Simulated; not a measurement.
# The (110) face of bcc W (5-atom slab): surface electronic structure, part 2 of 3

Aim: the bands that angle-resolved photoemission would see on the (110) face of bcc W (5-atom slab), and the vacuum level. Spin–orbit coupling is left out of the bands unless a step names it.

What experiments report for this system:
- Work function, clean W(110), literature thermionic value: 5.25 eV (thermionic emission (literature); single crystal used for calibration; Literature thermionic value used here to calibrate the spectrometer). Quoted in “Viable thermionic emission from graphene-covered metals”, 2012, arxiv:1204.5260.
- Work function, clean W(110): 5.22 eV (Literature experimental value quoted in the paper's theory part, without source or temperature). Quoted in “Observation of hydrogen-induced Dzyaloshinskii-Moriya interaction and reversible switching of magnetic chirality”, 2021, arxiv:2103.01166.
- Relaxation, clean W(110), change of second interlayer spacing d23: 0 % (earlier experiment quoted in table; clean W(110) surface; quoted from earlier experiment, printed as 0 without uncertainty; caption gives percentage of the bulk lattice constant). Quoted in “Strain relaxation in small adsorbate islands: O on W(110)”, 2008, arxiv:0804.3953.

DFT, PBEsol, plane-wave PAW, scalar-relativistic; PAW set soft_1.

So far, work function, upper face (eV): step 2 (relaxing the atoms) 4.82.

### Step 3. Layer-resolved bands, DOS and potential

The main run: bands along the zone's path, each state's share in the top and middle regions, the DOS and the planar potential.

Input file input.yaml:

```yaml
crystal:
  lattice:
    - [3.165, 0.0, 0.0]
    - [1.5825, 2.2379929625, 0.0]
    - [0.0, 0.0, 22.9519718498]
  atoms:
    - { symbol: W, position: [0.0, 0.0, 0.6904050155] }
    - { symbol: W, position: [0.5, 0.0, 0.5971788039] }
    - { symbol: W, position: [0.0, 0.0, 0.5] }
    - { symbol: W, position: [0.5, 0.0, 0.4028211961] }
    - { symbol: W, position: [0.0, 0.0, 0.3095949845] }
kpoints:
  mp_grid: { grid: [16, 16, 1] }
scf:
  occupations: { method: fermi_dirac, width: 0.05 }
  n_extra_bands: 8
hamiltonian:
  xc: pbesol
  pseudopotentials: { kind: paw, paw: { folder: soft_1 }, xc_functional: pbe }
output:
  forces: true
  write_potential: true
  volumetric_format: []
  dos:
    projected: true
    de: 0.05
    e_range: [-30, 12]
    method: { smearing: { sigma: 0.15, scheme: gaussian } }
  eigenstates:
    kpoints:
      - [0.5, 0.0, 0.0]
      - [0.45, 0.0, 0.0]
      - [0.4, 0.0, 0.0]
      - [0.35, 0.0, 0.0]
      - [0.3, 0.0, 0.0]
      - [0.25, 0.0, 0.0]
      # [... 30 more points ...]
      - [0.44444444, -0.44444444, 0.0]
      - [0.47222222, -0.47222222, 0.0]
    e_range: [-8.0, 4.0]
    unfold:
      supercell_matrix: [[1, 0, 0], [0, 1, 0], [0, 0, 1]]
      layers:
        axis: 3
        edges: [0.135318, 0.427116, 0.427216, 0.572784, 0.572884, 0.864681]
```

Started as:

```
dft run input.yaml --threads 4 --pin off --max-ram 11264MiB --backend cpu --events-out ev --progress --plain --runs-dir out
```

Numbers of over 12 decimals in the logs are rounded to 6 here.

The program printed:

```text
[...]
Crystal: 5 atoms, lattice volume = 162.575 Å³
Basis set: ecut = 420 eV, 3219 PW (Γ), exchange–correlation on 48×40×320 points (8 copies of the dense FFT grid, shifted against one another)
Bands: 43, of which v1, the nominal top of the filled ones, is band 35 counted from 1 (34 counted from 0)
Symmetry: 8 space group operations
[...]
k-points: 73 of 256
[...]
SCF iter   1: F=—  HF=-51286.982457 eV  |F-HF|=—  |Δ(HF+E_count)|=         —  Δρ=4.84e-2  dr2=1.80e1  ethr=3.10e-3  ⟨swp⟩=9.5  Hψ=15700  notcnv=0  defer=2
[...]
SCF iter  10: F=-51284.741074 eV  HF=-51284.741074 eV  |F-HF|=2.15e-9  |Δ(HF+E_count)|=   8.03e-8  Δρ=1.70e-6  dr2=8.70e-9  ethr=1.43e-10  ⟨swp⟩=18.3  Hψ=26413  notcnv=0
SCF 1 converged in 10 iterations: F = -51284.741074 eV  dr2 = 8.70e-9
[...]
NSCF: frozen V_eff on 38 k-points
[...]
SCF converged after 10 iterations
Free energy (F): -51284.741074 eV
[...]
Internal energy: -51284.709778 eV  (E = F + TS)
E sigma→0 (E₀):  -51284.725426 eV
Entropy (-TS):   -0.031296 eV (-6.259 meV/atom)
Fermi energy:    8.405664 eV
[...]
--- Forces (eV/Å), atoms counted from 1 ---
  atom   1  W      0.00000000     0.00000000     0.01181615
  atom   2  W      0.00000000     0.00000000    -0.01729912
  atom   3  W      0.00000000     0.00000000     0.00000000
  atom   4  W      0.00000000     0.00000000     0.01729912
  atom   5  W      0.00000000     0.00000000    -0.01181615
  max |Σ_I F_I| component: 0.00e0 eV/Å
--- Band table (eV; the first three rows and the last of 73) ---
  k-point 0: bands = [... 31 lower, 7.1400, 7.2203, 7.2610, 7.3540, 8.3390, 8.4031, 9.2273, 10.0412, ... 4 higher]
  k-point 1: bands = [... 31 lower, 7.2407, 7.2611, 7.2962, 7.3200, 8.0869, 8.2647, 8.6553, 9.4628, ... 4 higher]
  k-point 2: bands = [... 31 lower, 7.1053, 7.3117, 7.4575, 7.6112, 7.7233, 7.8242, 8.1341, 8.7176, ... 4 higher]
  k-point 72: bands = [... 31 lower, 6.7090, 6.8060, 7.2887, 7.4609, 7.6360, 8.7862, 9.7504, 10.0646, ... 4 higher]
```

The job ended after 8.2 s (4 threads of Intel Xeon 6975P-C (Granite Rapids), shared host; peak memory 0.71 GiB).

Reading the cycles: dr2 is the Hartree energy of the density residual (eV), the measure of convergence; HF is the Harris–Foulkes estimate of the energy, which meets the free energy F at convergence.

Numbers from this step:

- free energy: -51284.7411 eV
- energy at zero smearing: -51284.7254 eV
- smearing term TS: 0.03130 eV
- Fermi energy: 8.406 eV
- zero of energy: Fermi level
- share of occupied states in no projected shell: 0.0221 of the occupied states in the window
- DOS at the Fermi level: 3.757 states/eV/cell
- work function, upper face: 4.880 eV
- work function, lower face: 4.880 eV

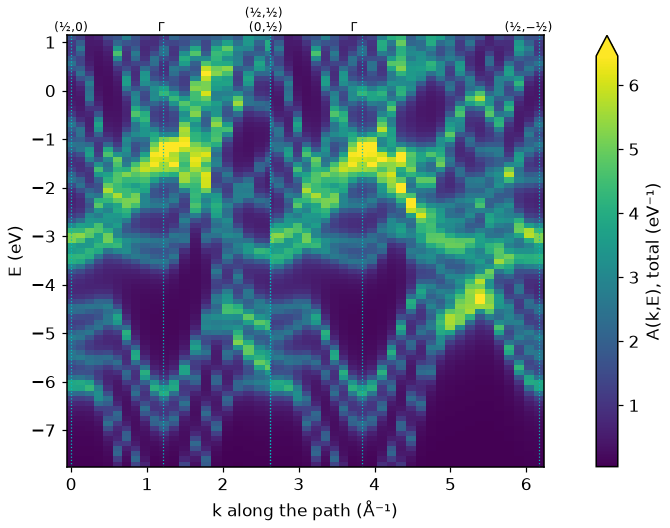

A(k,E), total over k along the path and E. Zero: Fermi level.

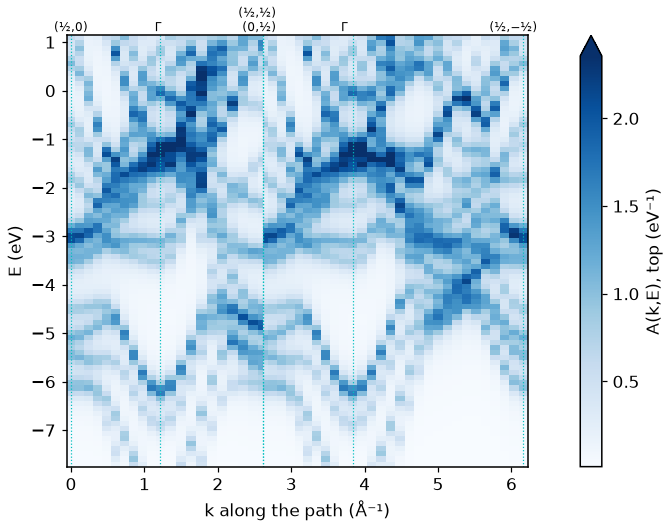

A(k,E), top over k along the path and E. Zero: Fermi level.

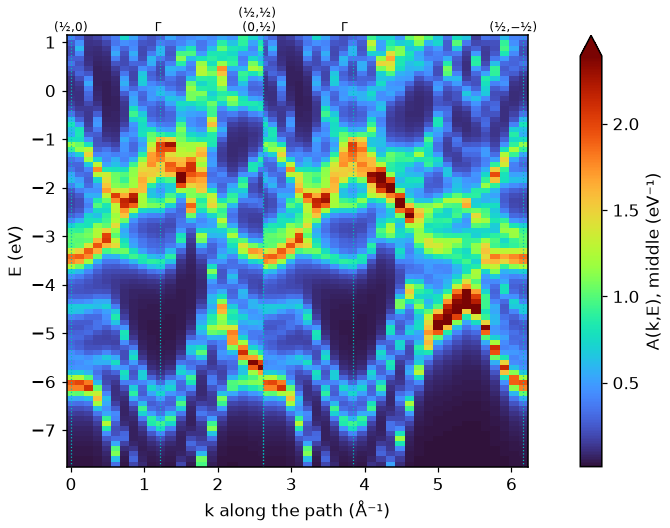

A(k,E), middle over k along the path and E. Zero: Fermi level.

Peaks of A(k,E) at the labelled points: for each region the eleven nearest the zero at most, each over 6 % of that point's highest, and the highest may be left out; weight and spread sum the levels within three half widths or 0.3 eV, so near peaks share levels. Peaks of the spectral function, the first 40 of 113 rows:

```
point  weight on  E (eV)  A (1/eV)  weight near the peak  rms spread of levels (eV)
(½,0)      total   -3.44     4.236                     4                      0.218
(½,0)      total   -3.04     5.508                     4                        0.2
(½,0)      total   -1.82     2.448                     1                          0
(½,0)      total   -1.12     2.553                     2                      0.226
(½,0)      total   -0.68     2.507                     1                          0
(½,0)      total    0.56     2.444                     1                          0
(½,0)        top   -3.44     1.172                 1.362                      0.214
(½,0)        top   -3.04      2.23                 1.455                      0.171
(½,0)        top   -1.82     0.911                 0.378                          0
(½,0)        top   -1.12     0.695                 0.599                      0.224
(½,0)        top   -0.68     0.852                 0.345                          0
(½,0)        top    0.56     1.055                 0.443                          0
(½,0)     middle    -4.5     0.738                 0.302                          0
(½,0)     middle   -3.44     1.891                 1.273                      0.182
(½,0)     middle   -3.06     1.048                 1.088                      0.233
(½,0)     middle   -1.82     0.625                 0.243                          0
(½,0)     middle   -1.14     1.163                 0.492                          0
(½,0)     middle   -0.68       0.8                 0.309                          0
(½,0)     middle    0.56     0.334                 0.114                          0
    Γ      total   -6.88     2.334                     1                          0
    Γ      total    -6.2     4.202                     2                      0.031
    Γ      total   -3.54     2.515                     2                      0.204
    Γ      total   -3.14     2.594                     2                      0.204
    Γ      total   -2.34     2.652                     1                          0
    Γ      total    -1.6     5.612                     5                      0.193
    Γ      total   -1.18     8.147                     6                      0.182
    Γ      total   -0.04     4.417                     2                      0.032
    Γ      total    0.82     2.559                     1                          0
    Γ        top   -6.88     0.684                 0.281                          0
    Γ        top    -6.2     1.741                 0.836                      0.031
    Γ        top   -3.54     0.814                 0.777                      0.199
    Γ        top   -3.14     1.151                 0.777                      0.199
    Γ        top   -2.34     0.781                 0.277                          0
    Γ        top   -1.58     2.069                 2.227                      0.201
    Γ        top    -1.2      3.06                 2.246                      0.186
    Γ        top   -0.04     1.887                 0.868                      0.032
    Γ        top    0.82     0.955                 0.374                          0
    Γ     middle    -6.9     0.966                 0.438                          0
    Γ     middle   -6.22     0.729                 0.327                      0.026
    Γ     middle   -3.54     0.885                 0.445                      0.134
```

The DOS has structure finer than the step of the table below, so its rows give means over 1 eV, whole bins alone (the curve runs from -11.2 to 0.825 eV). Peaks (eV: height): total -4.7: 6.03, -3.3: 8.25, -1.8: 7.25; W 5d -4.7: 4.90, -3.3: 7.90, -1.8: 6.31; W 6s -6.0: 1.34, -4.7: 0.999, -1.9: 0.623; W 6p* -1.8: 0.332, -1.0: 0.293, -0.1: 0.327, 0.7: 0.401.

* holds the states left over by the projection beside any projected weight of its own. The DOS by E, zero at the Fermi level; means over each step; values in states/eV/cell:

```
E (eV)    total     W 5d     W 6s    W 6p*
   -10  0.00104        0  0.00103   1.0e-5
    -9    0.162  0.00122    0.158  0.00282
    -8    0.391   0.0170    0.363   0.0116
    -7    0.680    0.101    0.556   0.0235
    -6     2.37     1.33    0.992   0.0478
    -5     4.43     3.42    0.924   0.0884
    -4     3.25     2.88    0.298   0.0713
    -3     6.85     6.50    0.181    0.162
    -2     6.06     5.34    0.463    0.251
    -1     4.14     3.46    0.447    0.238
     0     3.54     2.94    0.313    0.283
```

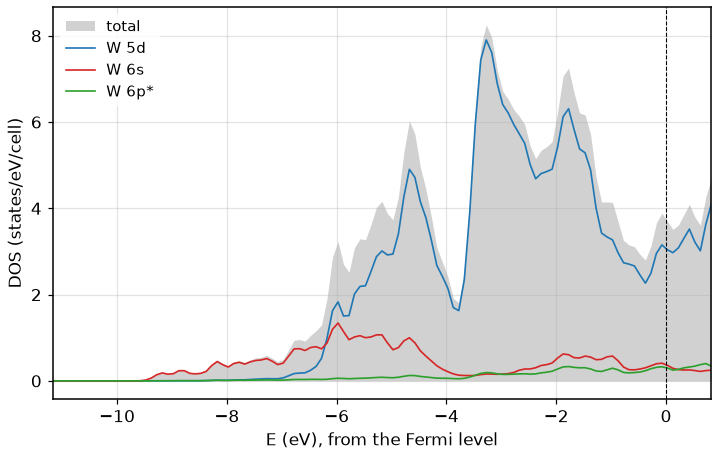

DOS, plotted against E.

Sums over each group's atoms; a table of it gives point samples, which can step over narrow peaks. DOS of the group against E, zero at the Fermi level; 7 of 8 lines; values in states/eV:

```
E (eV)  other layers: W 5d  layer 1: W 5d  layer 3: W 5d  layer 2: W 5d  other layers: W 6s  layer 1: W 6s  layer 3: W 6s
   -10                   0              0              0              0                   0              0              0
    -8             0.00641        0.00205        0.00274        0.00436               0.154         0.0454         0.0728
    -6               0.529          0.135          0.474          0.394               0.428          0.163          0.308
    -4               0.884          0.368          0.390          0.516              0.0982         0.0818         0.0363
    -2                2.12           1.20           1.19          0.925               0.195         0.0988          0.118
     0                1.32          0.880          0.389          0.437               0.155          0.121         0.0453
```

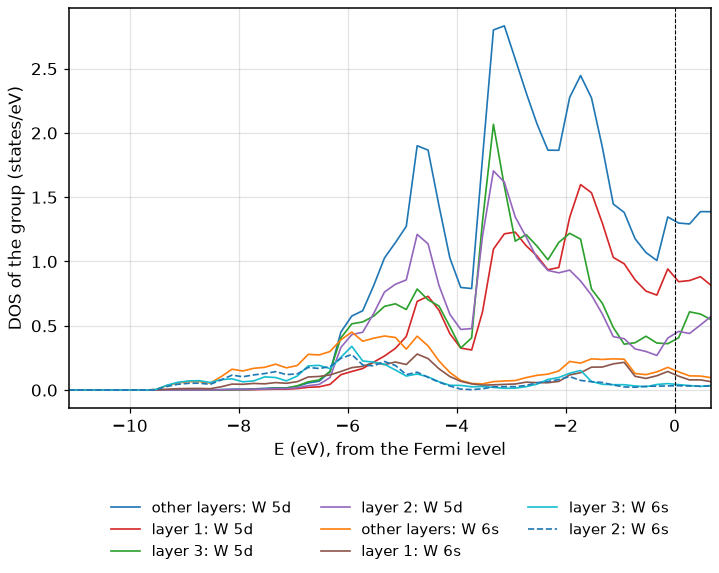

DOS of the group, plotted against E.

This run's widths, added to any smearing of the DOS itself: Gaussian 0.35 eV, Lorentzian 0.2 eV plus 0.03 an eV of depth. The intensity by binding energy, zero at the Fermi level; values in % of the maximum within 13 eV:

```
binding energy (eV)  21.2 eV  150 eV  600 eV  1486.7 eV  5414.7 eV
                  0     25.6    27.6    25.9       25.6       26.3
                  2     85.5    88.9    86.2       85.8       87.0
                  4     46.9    48.9    47.6       47.5       48.5
                  6     22.7    29.8    25.5       25.3       29.0
                  8     1.50    4.40    2.58       2.47       3.91
                 10    0.483   0.723   0.573      0.564      0.684
```

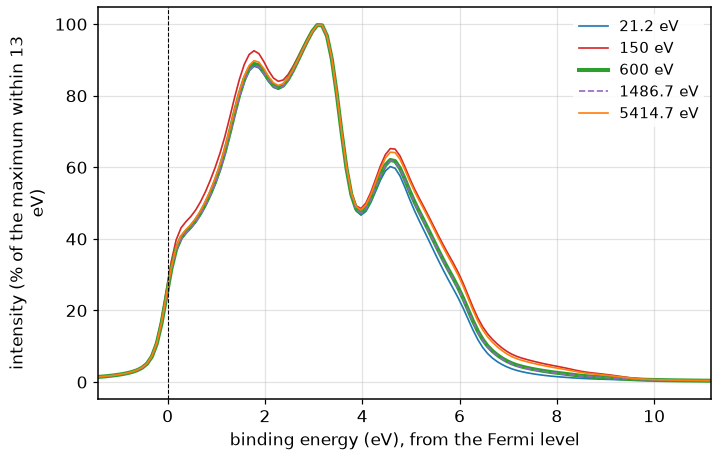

Intensity against binding energy.

Maxima picked by a test of local sharpness, so broad peaks and shoulders can be missing; peaks within 0.45 eV of a curve's cut are left out. Valence peaks, by row:

```
photon energy (eV)  binding energy (eV)  height (% of the maximum within 13 eV)  main shell  its share (%)
              21.2                  4.6                                   60.31        W 5d          99.76
              21.2                  3.1                                     100        W 5d          99.86
              21.2                  1.8                                   88.33        W 5d           99.7
               150                  4.6                                   65.43        W 5d          90.02
               150                  3.1                                     100        W 5d          97.91
               150                  1.8                                   92.59        W 5d          94.61
               600                  4.6                                   62.19        W 5d          96.13
               600                 3.15                                     100        W 5d          99.21
               600                  1.8                                   89.02        W 5d          97.87
              1487                  4.6                                   61.99        W 5d          96.53
              1487                 3.15                                     100        W 5d          99.27
              1487                  1.8                                   88.55        W 5d          98.05
              5415                  4.6                                   64.43        W 5d          91.96
              5415                 3.15                                     100        W 5d          98.28
              5415                  1.8                                   89.91        W 5d          95.41
```

The planar mean, electrostatic potential oscillates, so the rows of the table below give means over windows of 2.15 Å about each position, cut where the curve ends. Its maxima inside the range that stand out by 2 % of the span (Å: eV): 8.2: -3.58, 10.3: -2.81, 12.6: -2.81, 14.8: -3.58. Its minima: 7.2: -18.1, 9.2: -18.6, 11.5: -18.6, 13.8: -18.6, 15.8: -18.1.

From the Fermi level. Table of planar mean, electrostatic potential by z; means over each step:

```
z (Å)  planar mean, electrostatic potential (eV)
 1.07                                       4.88
 3.22                                       4.87
 5.37                                       2.06
 7.52                                      -11.6
 9.67                                      -11.5
11.82                                      -11.5
13.97                                      -11.9
16.12                                      -10.5
18.27                                       4.36
20.42                                       4.88
22.57                                       4.88
```

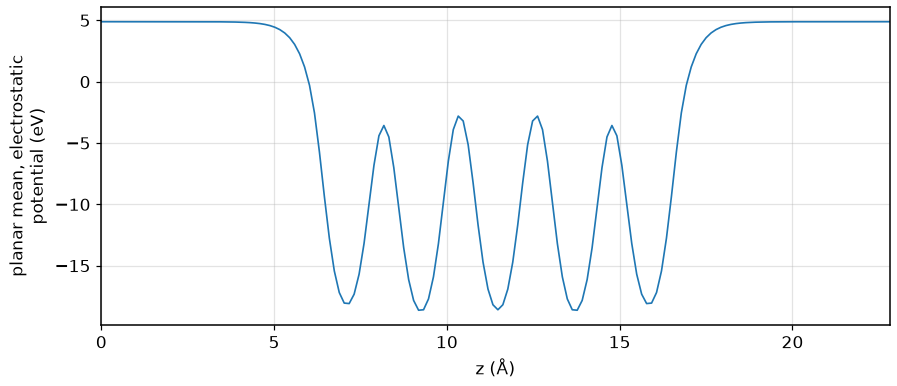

Planar mean, electrostatic potential against z.

Shapes are the site's partial DOS without matrix elements, which overweights lines from ligand s bands. The intensity, W L-beta5 by emission energy less the core level's binding energy, zero at the Fermi level; read off at these points:

```
emission energy less the core level's binding energy (eV)  intensity, W L-beta5 (% of the unpolarised maximum)
                                                   -11.00                                                 12.8
                                                   -10.50                                                 14.5
                                                   -10.00                                                 16.6
                                                    -9.50                                                 19.2
                                                    -9.00                                                 22.3
                                                    -8.50                                                 26.1
                                                    -8.00                                                 30.7
                                                    -7.50                                                 36.4
                                                    -7.00                                                 43.1
                                                    -6.50                                                 50.9
                                                    -6.00                                                 59.3
                                                    -5.50                                                 68.2
                                                    -5.00                                                 76.9
                                                    -4.50                                                 84.9
                                                    -4.00                                                 91.7
                                                    -3.50                                                 96.8
                                                    -3.00                                                 99.6
                                                    -2.78                                                100.0
                                                    -2.50                                                 99.6
                                                    -2.00                                                 96.7
                                                    -1.50                                                 91.0
                                                    -1.00                                                 83.0
                                                    -0.50                                                 73.7
                                                     0.00                                                 63.8
                                                     0.50                                                 54.2
                                                     1.00                                                 45.6
```

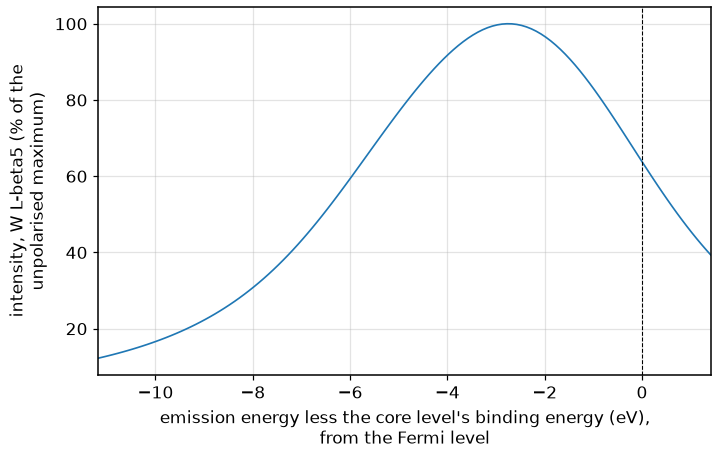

Intensity, W L-beta5, plotted against emission energy less the core level's binding energy.

Sums over each group's atoms; left-over states aren't shared out by site. Site centres, by row:

```
       group  element  shell  occupied states  centre of occupied part (eV)  centre up to the window's top (eV)
     layer 1        W     6s           0.9847                        -3.976                              -3.679
     layer 1        W     5d            4.862                        -2.433                              -2.027
     layer 2        W     6s           0.8553                        -5.508                              -5.305
     layer 2        W     5d            4.878                        -3.294                              -2.946
     layer 3        W     6s           0.8783                        -5.308                              -5.093
     layer 3        W     5d            4.917                        -3.153                               -2.79
other layers        W     6s             1.84                        -4.688                              -4.421
other layers        W     5d             9.74                        -2.865                              -2.474
```

Window up to 0.8 eV. Shell moments, by row:

```
element  shell  occupied states an atom  centre of occupied part (eV)  rms width of occupied part (eV)  centre up to the window's top (eV)  rms width up to the window's top (eV)
      W     6s                   0.9117                        -4.808                            2.345                              -4.548                                  2.554
      W    6p*                    0.207                         -2.45                            1.865                                -1.8                                  2.052
      W     5d                    4.879                        -2.923                            1.557                              -2.537                                  1.824
```

(Part 2 of 3 ends here.)

[Logs are printed without paths, hosts, clocks, repeated set-up lines and the standing remarks that a program may print on its own settings, such as how far it seeks lower states.]

[Hosts, paths, dates, database ids (printed as entryN), source tags and the programs' standing remarks are cut or masked in the printed files.]

[Maps of the electrostatic potential energy from the program leave out the sawtooth potential of an applied field or a dipole correction, so their vacuum need not be flat; work functions include it.]
